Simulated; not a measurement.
**Run report: GeSi$_{2}$H$_{7}$F (charge −1), single-point calculation**

- system: GeSi$_{2}$H$_{7}$F, charge −1, multiplicity 2
- method: UKS revPBE0-d3bj/ANO-RCC-VTZP

The geometry comes from this level: PBE0-D4/def2-TZVP. Figures and captions count atoms from 1; the log counts them from 0 in places.

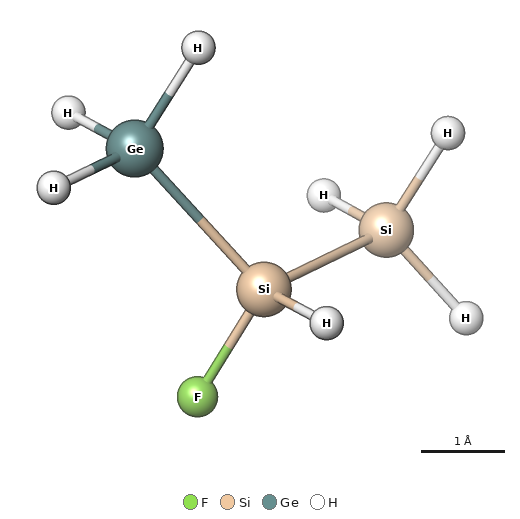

*The input geometry (ball-and-stick view, seen at a tilt). Sticks mark near contacts.*

Bond lengths as drawn: F–Si 1.61 Å, Ge–H 1.54 Å, Ge–Si 2.38 Å, H–Si 1.49 Å and Si–Si 2.34 Å.

## Input file
```yaml
crystal:
  periodic: [false, false, false]
  atoms:
    - {symbol: F, position_ang: [-2.094869, 0.947827, 0.179933]}
    - {symbol: Si, position_ang: [-0.530407, 0.779930, -0.173058]}
    - {symbol: Si, position_ang: [0.690482, 0.482144, 1.804576]}
    - {symbol: Ge, position_ang: [-0.261314, -1.069683, -1.653308]}
    - {symbol: H, position_ang: [-0.096862, 2.030353, -0.856767]}
    - {symbol: H, position_ang: [0.513155, 1.627905, 2.735720]}
    - {symbol: H, position_ang: [2.128723, 0.368980, 1.437914]}
    - {symbol: H, position_ang: [0.267942, -0.771269, 2.483530]}
    - {symbol: H, position_ang: [-0.707598, -2.373642, -0.972873]}
    - {symbol: H, position_ang: [1.227735, -1.197844, -2.019291]}
    - {symbol: H, position_ang: [-1.071687, -0.881601, -2.945676]}
basis:
  gaussian: {orbitals: ANO-RCC-VTZP}
total_charge: -1
magnetization: {spin_polarized: true, initial_magnetization: 1}
hamiltonian: {xc: {name: revPBE0}, dispersion: d3bj}
output: {forces: true}
```

Run on 4 threads of Arm Neoverse V1, 23 GiB of memory available, shared host.

Command:
```bash
dft run in.yaml --threads 4 --pin off --events-out ev --progress --plain --max-ram 10444MiB
```

## Output
```
Functional definition: revPBE0
  name "revPBE0"
  cite "Zhang & Yang, Phys. Rev. Lett. 80, 890 (1998) doi:10.1103/PhysRevLett.80.890"
  cite "Adamo & Barone, J. Chem. Phys. 110, 6158 (1999) doi:10.1063/1.478522"
  cite "Perdew, Burke & Ernzerhof, Phys. Rev. Lett. 77, 3865 (1996) doi:10.1103/PhysRevLett.77.3865"
  parameter a = 0.25
  parameter kappa = 1.245
  parameter beta = 0.06672455060314922
  exchange = (1 - a)*pbe_x(kappa = kappa, mu = beta*pi^2/3) + a*exact_x
  correlation = pbe_c(beta = beta)
1880 factors; their error is unknown
mean field evaluation 1: about -75726.9965 eV, gradient 1.6e1 eV
mean field evaluation 2: about -75727.1593 eV, gradient 1.9e1 eV
mean field evaluation 4: about -75728.1700 eV, gradient 1.1e0 eV
mean field evaluation 8: about -75728.1755 eV, gradient 6.0e-2 eV
mean field evaluation 16: about -75728.5638 eV, gradient 3.3e-3 eV
mean field evaluation 32: about -75728.5638 eV, gradient 7.1e-5 eV
mean field evaluation 64: about -75728.5115 eV, gradient 1.1e0 eV
mean field evaluation 96: about -75728.5197 eV, gradient 6.4e-1 eV
mean field -75728.56377338 eV, -2782.9733880075 hartree, gradient 4.4e-7 eV, S^2 0.753472; 10 other end points of the search recorded, 0 dependent functions left out
the calculation of the forces begins
reference -75728.56384465 eV, -2782.9733906267 hartree; 39, 38 occupied and 200, 201 virtual orbitals, 1880 factors
Total energy: -75729.07690329 eV, -2782.9922451841 hartree
Relativity: scalar
Atom 0 at    -2.094869     0.947827     0.179933 Å, force    -1.295325     0.046722     0.128677 eV/Å
Atom 1 at    -0.530407     0.779930    -0.173058 Å, force     2.119300    -0.551744     0.073394 eV/Å
Atom 2 at     0.690482     0.482144     1.804576 Å, force    -0.624728     0.140856    -1.013865 eV/Å
Atom 3 at    -0.261314    -1.069683    -1.653308 Å, force    -0.144548     0.565943     0.522268 eV/Å
Atom 4 at    -0.096862     2.030353    -0.856767 Å, force    -0.144313     0.200713    -0.039283 eV/Å
Atom 5 at     0.513155     1.627905     2.735720 Å, force     0.292306     0.315859     0.678718 eV/Å
Atom 6 at     2.128723     0.368980     1.437914 Å, force     0.099068     0.093985     0.333072 eV/Å
Atom 7 at     0.267942    -0.771269     2.483530 Å, force     0.055891    -0.191726     0.178387 eV/Å
Atom 8 at    -0.707598    -2.373642    -0.972873 Å, force     0.039590    -0.311580     0.021621 eV/Å
Atom 9 at     1.227735    -1.197844    -2.019291 Å, force    -0.198531    -0.092745    -0.100383 eV/Å
Atom 10 at    -1.071687    -0.881601    -2.945676 Å, force    -0.198709    -0.216283    -0.782604 eV/Å
Dipole moment:    -0.096194     0.066158    -0.141103 e Å
```

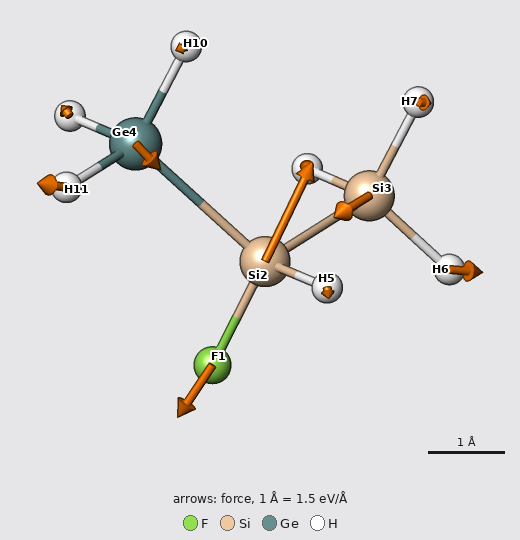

*Forces on the atoms as orange arrows (ball-and-stick view, seen at a tilt; atoms are numbered from 1 in the order of the input).*

The largest act on Si2 (2.19 eV/Å); F1 (1.30 eV/Å); Si3 (1.20 eV/Å); H11 (0.84 eV/Å), among others. The geometry is not a stationary point of this energy.

## Summary

- outcome: converged
- total energy: −75729.0769 eV
- mean-field energy: −75728.5638 eV
- dispersion energy: −0.5131 eV
- ⟨S²⟩: 0.753
- SCF solution under orbital rotations: stable
- largest force (length of the vector): 2.191 eV/Å
- wall time: 1.9 min (CPU time 7.6 min)
- peak memory: 1.9 GiB
